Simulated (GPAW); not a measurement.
# What local fields do to SiC

Moissanite 3C (SiC) in the cubic space group F4̄3m, a = 4.358 Å. The response was computed with LDA in GPAW, with local fields in the random-phase approximation (RPA), on a mesh of 16 × 16 × 16 k-points, with Lorentzian lines of 0.30 eV full width, widened afterwards by a Gaussian of 0.37 eV to dampen the ripples of the k-mesh.

The dashed curve comes from the same bands and matrix elements, but takes the inner field as uniform.

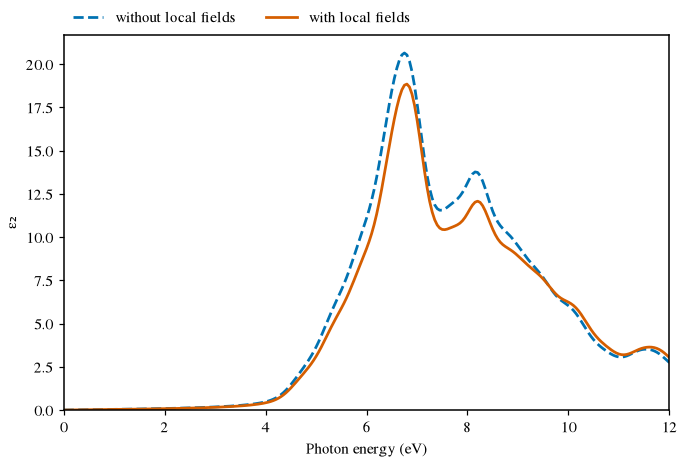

Local fields take the electrons' dielectric constant ε∞ from 7.19 to 6.72, a change of −6.6 %. Over the range shown they shrink the area under ε₂ by 8 %. The tallest peak of ε₂ stays near 6.8 eV while its height goes from 20.6 to 18.9.

Weak waves in the curves can still stem from the k-mesh. Excitons are missing, so measured absorption is stronger near its onset. The smallest gap of all, 1.31 eV on the mesh, is indirect; the weak absorption that sets in there needs phonons and is missing here. LDA as a rule gives too small gaps, so direct absorption probably starts at a higher energy in the real crystal.

Measured cost of this study's runs, whether or not they are used above (GPAW, LDA, SiC, 2 atoms, cutoff 500 eV), all on 1 thread of Arm Neoverse V1, shared host:

| run | k-mesh | local-field cutoff | wall time |
| --- | --- | --- | --- |
| SCF | 9×9×9 | – | 3.5 s |
| states at fixed density | 16×16×16 | – | 21 s |
| dielectric function | 16×16×16 | 80 eV | 4.1 s |

Each time is that of one step. Some steps read the files of earlier runs, which need not all be listed here.
